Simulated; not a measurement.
# GaNa+ (quartet): B2PLYP, RPA-PBE over a scan of the distance Ga1–Na2, cc-pVQZ

Aim: run GaNa+ (quartet) with these functionals over a scan of the distance Ga1–Na2, and hold them against the top wave-function level at the same points.

Method: cc-pVQZ, all electrons in the functionals, frozen cores in the correlation of double hybrids and RPA; program: unnamed code, Gaussian basis.

The runs, in order: B2PLYP, RPA-PBE, at 2.738 Å; 3.084 Å; 3.394 Å; 3.796 Å; 4.180 Å; 4.776 Å; 5.563 Å; 6.225 Å; 7.573 Å; 9.277 Å; 11.786 Å (not every functional at every point).

48 further runs of the same task are left out: 15 for a known fault of the program, 29 that didn't finish, 4 set aside as unsound or not needed. Runs told in other sessions of the task aren't counted.

## 1. The geometry

The geometry derives from a PBE0/def2-TZVP stationary point (not a proven minimum). One bond is set to the value named and the two fragments are kept rigid. No spin-orbit coupling is included. The filled d shell of Ga may be among the frozen orbitals whatever the setting's name suggests.

2 atoms, charge 1, spin multiplicity 4.

Atoms are counted from 1 here; the program's logs count them from 0.

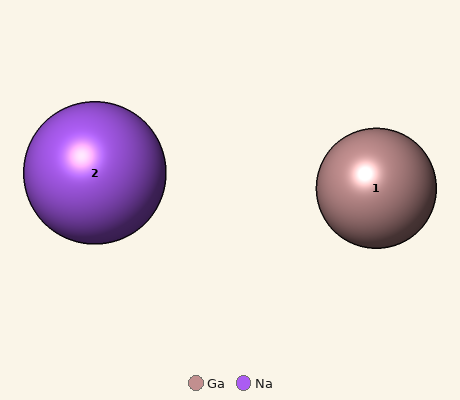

The structure; gallium pink, sodium purple; atoms are numbered from 1 in the order of the file.

No dispersion term is added.

The geometry shown and the zero of energy belong to the point 3.394 Å. The yardstick, UCCSD(T), and other wave-function levels (R restricted, U unrestricted, valence and pair active spaces) come from earlier runs.

## 2. B2PLYP, 2.738 Å

in.yaml reads:

```yaml
crystal:
  periodic: [false, false, false]
  atoms:
    - {symbol: Ga, position_ang: [0.000000, 0.000000, 0.000000]}
    - {symbol: Na, position_ang: [0.000000, 0.000000, 2.738000]}
basis:
  gaussian: {orbitals: cc-pVQZ}
total_charge: 1
magnetization: {spin_polarized: true, initial_magnetization: 3}
hamiltonian: {xc: {name: B2PLYP}}
correlation: {electrons: outside_noble_gas}
```

On the command line:

```bash
> dft run in.yaml --threads 1 --pin off --events-out ev --progress --plain --max-ram 2393MiB
```

The program printed:

```text
Functional definition: B2PLYP
  name "B2PLYP"
  cite "Grimme, J. Chem. Phys. 124, 034108 (2006) doi:10.1063/1.2148954"
  cite "Becke, Phys. Rev. A 38, 3098 (1988) doi:10.1103/PhysRevA.38.3098"
  cite "Lee, Yang & Parr, Phys. Rev. B 37, 785 (1988) doi:10.1103/PhysRevB.37.785"
  parameter a = 0.53
  parameter c = 0.27
  exchange = (1 - a)*b88_x + a*exact_x
  correlation = (1 - c)*lyp_c + c*(mp2_os + mp2_ss)
778 factors; integrals over basis functions are off by at most 8.2e-4 eV
mean field evaluation 1: about -56769.6150 eV, gradient 3.5e0 eV
mean field evaluation 2: about -56769.6310 eV, gradient 3.5e0 eV
mean field evaluation 4: about -56769.7461 eV, gradient 1.0e0 eV
mean field evaluation 8: about -56769.7491 eV, gradient 7.4e-3 eV
mean field evaluation 16: about -56769.7491 eV, gradient 1.1e-5 eV
mean field -56769.74909183 eV, -2086.2497992067 hartree, gradient 1.8e-6 eV, S^2 3.751223; 2 other end points of the search recorded, 0 dependent functions left out
19 core orbitals not correlated: weight in the atoms' cores, before any rotation towards them, 1.000 or more for the frozen orbitals, at most 0.000 for the correlated occupied ones
reference -56769.74923799 eV, -2086.2498045781 hartree; 3, 0 occupied and 105, 108 virtual orbitals, 778 factors
second order -0.29931632 eV of doubles, -0.00000000 eV of singles
Total energy: -56769.83005340 eV, -2086.2527744895 hartree
```

It took 11 s on 1 thread of Arm Neoverse V1, shared host.

From the report: ⟨S²⟩ of the determinant 3.751 (pure quartet: 3.75).

## 3. B2PLYP, 3.084 Å

Edit in.yaml of step 2 so:

```diff
@@ -4,3 +4,3 @@
     - {symbol: Ga, position_ang: [0.000000, 0.000000, 0.000000]}
-    - {symbol: Na, position_ang: [0.000000, 0.000000, 2.738000]}
+    - {symbol: Na, position_ang: [0.000000, 0.000000, 3.084000]}
 basis:
```

The command is unchanged.

The program printed, shortened:

```text
Functional definition: B2PLYP
  name "B2PLYP"
  cite "Grimme, J. Chem. Phys. 124, 034108 (2006) doi:10.1063/1.2148954"
  cite "Becke, Phys. Rev. A 38, 3098 (1988) doi:10.1103/PhysRevA.38.3098"
  cite "Lee, Yang & Parr, Phys. Rev. B 37, 785 (1988) doi:10.1103/PhysRevB.37.785"
[...]
776 factors; integrals over basis functions are off by at most 1.0e-3 eV
[...]
mean field -56769.99866949 eV, -2086.2589710168 hartree, gradient 2.2e-6 eV, S^2 3.751156; 2 other end points of the search recorded, 0 dependent functions left out
19 core orbitals not correlated: weight in the atoms' cores, before any rotation towards them, 1.000 or more for the frozen orbitals, at most 0.000 for the correlated occupied ones
reference -56769.99881919 eV, -2086.2589765178 hartree; 3, 0 occupied and 105, 108 virtual orbitals, 776 factors
second order -0.30096282 eV of doubles, -0.00000000 eV of singles
Total energy: -56770.08007915 eV, -2086.2619627663 hartree
```

Wall time 11 s (1 thread of Arm Neoverse V1, shared host).

From the report: ⟨S²⟩ of the determinant 3.751 (pure quartet: 3.75).

## 4. B2PLYP, 3.394 Å

Edit in.yaml of step 3 so:

```diff
@@ -4,3 +4,3 @@
     - {symbol: Ga, position_ang: [0.000000, 0.000000, 0.000000]}
-    - {symbol: Na, position_ang: [0.000000, 0.000000, 3.084000]}
+    - {symbol: Na, position_ang: [0.000000, 0.000000, 3.394200]}
 basis:
```

Launched as before.

The program printed, shortened:

```text
Functional definition: B2PLYP
  name "B2PLYP"
  cite "Grimme, J. Chem. Phys. 124, 034108 (2006) doi:10.1063/1.2148954"
  cite "Becke, Phys. Rev. A 38, 3098 (1988) doi:10.1103/PhysRevA.38.3098"
  cite "Lee, Yang & Parr, Phys. Rev. B 37, 785 (1988) doi:10.1103/PhysRevB.37.785"
[...]
778 factors; integrals over basis functions are off by at most 9.7e-4 eV
[...]
mean field -56770.04509898 eV, -2086.2606772690 hartree, gradient 3.1e-6 eV, S^2 3.751116; 2 other end points of the search recorded, 0 dependent functions left out
19 core orbitals not correlated: weight in the atoms' cores, before any rotation towards them, 1.000 or more for the frozen orbitals, at most 0.000 for the correlated occupied ones
reference -56770.04525178 eV, -2086.2606828840 hartree; 3, 0 occupied and 105, 108 virtual orbitals, 778 factors
second order -0.30174799 eV of doubles, -0.00000000 eV of singles
Total energy: -56770.12672373 eV, -2086.2636769232 hartree
```

It took 10 s on 1 thread of Arm Neoverse V1, shared host.

From the report: ⟨S²⟩ of the determinant 3.751 (pure quartet: 3.75).

## 5. B2PLYP, 3.796 Å

Edit in.yaml of step 4 so:

```diff
@@ -4,3 +4,3 @@
     - {symbol: Ga, position_ang: [0.000000, 0.000000, 0.000000]}
-    - {symbol: Na, position_ang: [0.000000, 0.000000, 3.394200]}
+    - {symbol: Na, position_ang: [0.000000, 0.000000, 3.796000]}
 basis:
```

Launched as before.

The program printed, shortened:

```text
Functional definition: B2PLYP
  name "B2PLYP"
  cite "Grimme, J. Chem. Phys. 124, 034108 (2006) doi:10.1063/1.2148954"
  cite "Becke, Phys. Rev. A 38, 3098 (1988) doi:10.1103/PhysRevA.38.3098"
  cite "Lee, Yang & Parr, Phys. Rev. B 37, 785 (1988) doi:10.1103/PhysRevB.37.785"
[...]
776 factors; integrals over basis functions are off by at most 8.3e-4 eV
[...]
mean field -56769.99584937 eV, -2086.2588673790 hartree, gradient 2.9e-6 eV, S^2 3.751089; 2 other end points of the search recorded, 0 dependent functions left out
19 core orbitals not correlated: weight in the atoms' cores, before any rotation towards them, 1.000 or more for the frozen orbitals, at most 0.000 for the correlated occupied ones
reference -56769.99600647 eV, -2086.2588731524 hartree; 3, 0 occupied and 105, 108 virtual orbitals, 776 factors
second order -0.30240700 eV of doubles, -0.00000000 eV of singles
Total energy: -56770.07765636 eV, -2086.2618737304 hartree
```

Wall time 11 s (1 thread of Arm Neoverse V1, shared host).

From the report: ⟨S²⟩ of the determinant 3.751 (pure quartet: 3.75).

From 3.394 Å: +0.049 eV.

## 6. B2PLYP, 4.180 Å

Edit in.yaml of step 5 so:

```diff
@@ -4,3 +4,3 @@
     - {symbol: Ga, position_ang: [0.000000, 0.000000, 0.000000]}
-    - {symbol: Na, position_ang: [0.000000, 0.000000, 3.796000]}
+    - {symbol: Na, position_ang: [0.000000, 0.000000, 4.180000]}
 basis:
```

Launched as before.

The program printed, shortened:

```text
Functional definition: B2PLYP
  name "B2PLYP"
  cite "Grimme, J. Chem. Phys. 124, 034108 (2006) doi:10.1063/1.2148954"
  cite "Becke, Phys. Rev. A 38, 3098 (1988) doi:10.1103/PhysRevA.38.3098"
  cite "Lee, Yang & Parr, Phys. Rev. B 37, 785 (1988) doi:10.1103/PhysRevB.37.785"
[...]
774 factors; integrals over basis functions are off by at most 1.2e-3 eV
[...]
mean field -56769.90570934 eV, -2086.2555547941 hartree, gradient 9.8e-6 eV, S^2 3.751080; 2 other end points of the search recorded, 0 dependent functions left out
19 core orbitals not correlated: weight in the atoms' cores, before any rotation towards them, 1.000 or more for the frozen orbitals, at most 0.000 for the correlated occupied ones
reference -56769.90587053 eV, -2086.2555607179 hartree; 3, 0 occupied and 105, 108 virtual orbitals, 774 factors
second order -0.30315234 eV of doubles, -0.00000000 eV of singles
Total energy: -56769.98772167 eV, -2086.2585686914 hartree
```

Wall time 11 s (1 thread of Arm Neoverse V1, shared host).

From the report: ⟨S²⟩ of the determinant 3.751 (pure quartet: 3.75).

From 3.394 Å: +0.139 eV.

## 7. B2PLYP, 4.776 Å

Edit in.yaml of step 6 so:

```diff
@@ -4,3 +4,3 @@
     - {symbol: Ga, position_ang: [0.000000, 0.000000, 0.000000]}
-    - {symbol: Na, position_ang: [0.000000, 0.000000, 4.180000]}
+    - {symbol: Na, position_ang: [0.000000, 0.000000, 4.776000]}
 basis:
```

Same command.

The program printed, shortened:

```text
Functional definition: B2PLYP
  name "B2PLYP"
  cite "Grimme, J. Chem. Phys. 124, 034108 (2006) doi:10.1063/1.2148954"
  cite "Becke, Phys. Rev. A 38, 3098 (1988) doi:10.1103/PhysRevA.38.3098"
  cite "Lee, Yang & Parr, Phys. Rev. B 37, 785 (1988) doi:10.1103/PhysRevB.37.785"
[...]
774 factors; integrals over basis functions are off by at most 9.0e-4 eV
[...]
mean field -56769.75944744 eV, -2086.2501797683 hartree, gradient 2.8e-6 eV, S^2 3.751086; 4 other end points of the search recorded, 0 dependent functions left out
19 core orbitals not correlated: weight in the atoms' cores, before any rotation towards them, 1.000 or more for the frozen orbitals, at most 0.000 for the correlated occupied ones
reference -56769.75961515 eV, -2086.2501859318 hartree; 3, 0 occupied and 105, 108 virtual orbitals, 774 factors
second order -0.30451920 eV of doubles, -0.00000000 eV of singles
Total energy: -56769.84183534 eV, -2086.2532074678 hartree
```

Run time: 13 s. Hardware: 1 thread of Arm Neoverse V1, shared host.

From the report: ⟨S²⟩ of the determinant 3.751 (pure quartet: 3.75).

From 3.394 Å: +0.285 eV.

## 8. B2PLYP, 5.563 Å

Edit in.yaml of step 7 so:

```diff
@@ -4,3 +4,3 @@
     - {symbol: Ga, position_ang: [0.000000, 0.000000, 0.000000]}
-    - {symbol: Na, position_ang: [0.000000, 0.000000, 4.776000]}
+    - {symbol: Na, position_ang: [0.000000, 0.000000, 5.563000]}
 basis:
```

Launched as before.

The program printed, shortened:

```text
Functional definition: B2PLYP
  name "B2PLYP"
  cite "Grimme, J. Chem. Phys. 124, 034108 (2006) doi:10.1063/1.2148954"
  cite "Becke, Phys. Rev. A 38, 3098 (1988) doi:10.1103/PhysRevA.38.3098"
  cite "Lee, Yang & Parr, Phys. Rev. B 37, 785 (1988) doi:10.1103/PhysRevB.37.785"
[...]
774 factors; integrals over basis functions are off by at most 8.6e-4 eV
[...]
mean field -56769.61301148 eV, -2086.2447983461 hartree, gradient 5.1e-6 eV, S^2 3.751111; 6 other end points of the search recorded, 0 dependent functions left out
19 core orbitals not correlated: weight in the atoms' cores, before any rotation towards them, 1.000 or more for the frozen orbitals, at most 0.000 for the correlated occupied ones
reference -56769.61318659 eV, -2086.2448047812 hartree; 3, 0 occupied and 105, 108 virtual orbitals, 774 factors
second order -0.30528038 eV of doubles, -0.00000000 eV of singles
Total energy: -56769.69561229 eV, -2086.2478338699 hartree
```

Wall time 19 s (1 thread of Arm Neoverse V1, shared host).

From the report: ⟨S²⟩ of the determinant 3.751 (pure quartet: 3.75).

From 3.394 Å: +0.431 eV.

## 9. B2PLYP, 6.225 Å

Edit in.yaml of step 8 so:

```diff
@@ -4,3 +4,3 @@
     - {symbol: Ga, position_ang: [0.000000, 0.000000, 0.000000]}
-    - {symbol: Na, position_ang: [0.000000, 0.000000, 5.563000]}
+    - {symbol: Na, position_ang: [0.000000, 0.000000, 6.225000]}
 basis:
```

The command is unchanged.

The program printed, shortened:

```text
Functional definition: B2PLYP
  name "B2PLYP"
  cite "Grimme, J. Chem. Phys. 124, 034108 (2006) doi:10.1063/1.2148954"
  cite "Becke, Phys. Rev. A 38, 3098 (1988) doi:10.1103/PhysRevA.38.3098"
  cite "Lee, Yang & Parr, Phys. Rev. B 37, 785 (1988) doi:10.1103/PhysRevB.37.785"
[...]
774 factors; integrals over basis functions are off by at most 7.8e-4 eV
[...]
mean field -56769.53736934 eV, -2086.2420185488 hartree, gradient 8.9e-6 eV, S^2 3.751134; 6 other end points of the search recorded, 0 dependent functions left out
19 core orbitals not correlated: weight in the atoms' cores, before any rotation towards them, 1.000 or more for the frozen orbitals, at most 0.000 for the correlated occupied ones
reference -56769.53755091 eV, -2086.2420252214 hartree; 3, 0 occupied and 105, 108 virtual orbitals, 774 factors
second order -0.30448080 eV of doubles, -0.00000000 eV of singles
Total energy: -56769.61976073 eV, -2086.2450463763 hartree
```

Run time: 22 s. Hardware: 1 thread of Arm Neoverse V1, shared host.

From the report: ⟨S²⟩ of the determinant 3.751 (pure quartet: 3.75).

From 3.394 Å: +0.507 eV.

## 10. B2PLYP, 7.573 Å

Edit in.yaml of step 9 so:

```diff
@@ -4,3 +4,3 @@
     - {symbol: Ga, position_ang: [0.000000, 0.000000, 0.000000]}
-    - {symbol: Na, position_ang: [0.000000, 0.000000, 6.225000]}
+    - {symbol: Na, position_ang: [0.000000, 0.000000, 7.573000]}
 basis:
```

Launched as before.

The program printed, shortened:

```text
Functional definition: B2PLYP
  name "B2PLYP"
  cite "Grimme, J. Chem. Phys. 124, 034108 (2006) doi:10.1063/1.2148954"
  cite "Becke, Phys. Rev. A 38, 3098 (1988) doi:10.1103/PhysRevA.38.3098"
  cite "Lee, Yang & Parr, Phys. Rev. B 37, 785 (1988) doi:10.1103/PhysRevB.37.785"
[...]
774 factors; integrals over basis functions are off by at most 6.1e-4 eV
[...]
mean field -56769.46772249 eV, -2086.2394590742 hartree, gradient 2.2e-6 eV, S^2 3.751162; 6 other end points of the search recorded, 0 dependent functions left out
19 core orbitals not correlated: weight in the atoms' cores, before any rotation towards them, 1.000 or more for the frozen orbitals, at most 0.000 for the correlated occupied ones
reference -56769.46791856 eV, -2086.2394662797 hartree; 3, 0 occupied and 105, 108 virtual orbitals, 774 factors
second order -0.30179587 eV of doubles, -0.00000000 eV of singles
Total energy: -56769.54940345 eV, -2086.2424607940 hartree
```

It took 23 s on 1 thread of Arm Neoverse V1, shared host.

From the report: ⟨S²⟩ of the determinant 3.751 (pure quartet: 3.75).

From 3.394 Å: +0.577 eV.

## 11. B2PLYP, 9.277 Å

Edit in.yaml of step 10 so:

```diff
@@ -4,3 +4,3 @@
     - {symbol: Ga, position_ang: [0.000000, 0.000000, 0.000000]}
-    - {symbol: Na, position_ang: [0.000000, 0.000000, 7.573000]}
+    - {symbol: Na, position_ang: [0.000000, 0.000000, 9.277000]}
 basis:
```

Launched as before.

The program printed, shortened:

```text
Functional definition: B2PLYP
  name "B2PLYP"
  cite "Grimme, J. Chem. Phys. 124, 034108 (2006) doi:10.1063/1.2148954"
  cite "Becke, Phys. Rev. A 38, 3098 (1988) doi:10.1103/PhysRevA.38.3098"
  cite "Lee, Yang & Parr, Phys. Rev. B 37, 785 (1988) doi:10.1103/PhysRevB.37.785"
[...]
774 factors; integrals over basis functions are off by at most 8.3e-4 eV
[...]
mean field -56769.44163520 eV, -2086.2385003840 hartree, gradient 1.3e-6 eV, S^2 3.751169; 6 other end points of the search recorded, 0 dependent functions left out
19 core orbitals not correlated: weight in the atoms' cores, before any rotation towards them, 1.000 or more for the frozen orbitals, at most 0.000 for the correlated occupied ones
reference -56769.44185446 eV, -2086.2385084417 hartree; 3, 0 occupied and 105, 108 virtual orbitals, 774 factors
second order -0.30106585 eV of doubles, -0.00000000 eV of singles
Total energy: -56769.52314224 eV, -2086.2414957124 hartree
```

Run time: 23 s. Hardware: 1 thread of Arm Neoverse V1, shared host.

From the report: ⟨S²⟩ of the determinant 3.751 (pure quartet: 3.75).

From 3.394 Å: +0.604 eV.

## 12. B2PLYP, 11.786 Å

Edit in.yaml of step 11 so:

```diff
@@ -4,3 +4,3 @@
     - {symbol: Ga, position_ang: [0.000000, 0.000000, 0.000000]}
-    - {symbol: Na, position_ang: [0.000000, 0.000000, 9.277000]}
+    - {symbol: Na, position_ang: [0.000000, 0.000000, 11.786000]}
 basis:
```

Same command.

The program printed, shortened:

```text
Functional definition: B2PLYP
  name "B2PLYP"
  cite "Grimme, J. Chem. Phys. 124, 034108 (2006) doi:10.1063/1.2148954"
  cite "Becke, Phys. Rev. A 38, 3098 (1988) doi:10.1103/PhysRevA.38.3098"
  cite "Lee, Yang & Parr, Phys. Rev. B 37, 785 (1988) doi:10.1103/PhysRevB.37.785"
[...]
774 factors; integrals over basis functions are off by at most 4.3e-4 eV
[...]
mean field -56769.43375966 eV, -2086.2382109631 hartree, gradient 9.1e-7 eV, S^2 3.751152; 8 other end points of the search recorded, 0 dependent functions left out
19 core orbitals not correlated: weight in the atoms' cores, before any rotation towards them, 1.000 or more for the frozen orbitals, at most 0.000 for the correlated occupied ones
reference -56769.43398860 eV, -2086.2382193768 hartree; 3, 0 occupied and 105, 108 virtual orbitals, 774 factors
second order -0.30575825 eV of doubles, -0.00000000 eV of singles
Total energy: -56769.51654333 eV, -2086.2412532071 hartree
```

Wall time 84 s (1 thread of Arm Neoverse V1, shared host).

From the report: ⟨S²⟩ of the determinant 3.751 (pure quartet: 3.75).

From 3.394 Å: +0.610 eV.

## 13. RPA-PBE, 2.738 Å

in.yaml reads:

```yaml
crystal:
  periodic: [false, false, false]
  atoms:
    - {symbol: Ga, position_ang: [0.000000, 0.000000, 0.000000]}
    - {symbol: Na, position_ang: [0.000000, 0.000000, 2.738000]}
basis:
  gaussian: {orbitals: cc-pVQZ}
total_charge: 1
magnetization: {spin_polarized: true, initial_magnetization: 3}
hamiltonian: {xc: {name: PBE}}
correlation: {method: rpa, electrons: outside_noble_gas}
```

Launched as before.

The program printed, shortened:

```text
Functional definition: PBE
  name "PBE"
  cite "Perdew, Burke & Ernzerhof, Phys. Rev. Lett. 77, 3865 (1996) doi:10.1103/PhysRevLett.77.3865"
  parent pbe
[...]
778 factors; integrals over basis functions are off by at most 8.2e-4 eV
[...]
mean field -56772.88500732 eV, -2086.3650419755 hartree, gradient 8.7e-6 eV, S^2 3.751391; 9 other end points of the search recorded, 0 dependent functions left out
19 core orbitals not correlated: weight in the atoms' cores, before any rotation towards them, 0.999 or more for the frozen orbitals, at most 0.000 for the correlated occupied ones
reference -56730.60510311 eV, -2084.8112841541 hartree; 3, 0 occupied and 105, 108 virtual orbitals, 778 factors
Total energy: -56732.45490278 eV, -2084.8792630381 hartree
```

It took 21 s on 1 thread of Arm Neoverse V1, shared host.

From the report: ⟨S²⟩ of the determinant 3.751 (pure quartet: 3.75).

## 14. RPA-PBE, 3.084 Å

Edit in.yaml of step 13 so:

```diff
@@ -4,3 +4,3 @@
     - {symbol: Ga, position_ang: [0.000000, 0.000000, 0.000000]}
-    - {symbol: Na, position_ang: [0.000000, 0.000000, 2.738000]}
+    - {symbol: Na, position_ang: [0.000000, 0.000000, 3.084000]}
 basis:
```

Launched as before.

The program printed, shortened:

```text
Functional definition: PBE
  name "PBE"
  cite "Perdew, Burke & Ernzerhof, Phys. Rev. Lett. 77, 3865 (1996) doi:10.1103/PhysRevLett.77.3865"
  parent pbe
[...]
776 factors; integrals over basis functions are off by at most 1.0e-3 eV
[...]
mean field -56773.12461599 eV, -2086.3738474315 hartree, gradient 9.4e-6 eV, S^2 3.751346; 8 other end points of the search recorded, 0 dependent functions left out
19 core orbitals not correlated: weight in the atoms' cores, before any rotation towards them, 0.999 or more for the frozen orbitals, at most 0.000 for the correlated occupied ones
reference -56730.89247799 eV, -2084.8218449862 hartree; 3, 0 occupied and 105, 108 virtual orbitals, 776 factors
Total energy: -56732.74342778 eV, -2084.8898661362 hartree
```

Wall time 20 s (1 thread of Arm Neoverse V1, shared host).

From the report: ⟨S²⟩ of the determinant 3.751 (pure quartet: 3.75).

## 15. RPA-PBE, 3.394 Å

Edit in.yaml of step 14 so:

```diff
@@ -4,3 +4,3 @@
     - {symbol: Ga, position_ang: [0.000000, 0.000000, 0.000000]}
-    - {symbol: Na, position_ang: [0.000000, 0.000000, 3.084000]}
+    - {symbol: Na, position_ang: [0.000000, 0.000000, 3.394200]}
 basis:
```

Launched as before.

The program printed, shortened:

```text
Functional definition: PBE
  name "PBE"
  cite "Perdew, Burke & Ernzerhof, Phys. Rev. Lett. 77, 3865 (1996) doi:10.1103/PhysRevLett.77.3865"
  parent pbe
[...]
778 factors; integrals over basis functions are off by at most 9.7e-4 eV
[...]
mean field -56773.17328748 eV, -2086.3756360758 hartree, gradient 1.3e-6 eV, S^2 3.751326; 9 other end points of the search recorded, 0 dependent functions left out
19 core orbitals not correlated: weight in the atoms' cores, before any rotation towards them, 0.999 or more for the frozen orbitals, at most 0.000 for the correlated occupied ones
reference -56730.94871823 eV, -2084.8239117767 hartree; 3, 0 occupied and 105, 108 virtual orbitals, 778 factors
Total energy: -56732.80945909 eV, -2084.8922927421 hartree
```

Run time: 20 s. Hardware: 1 thread of Arm Neoverse V1, shared host.

From the report: ⟨S²⟩ of the determinant 3.751 (pure quartet: 3.75).

(Continued in part 2 of 2.)
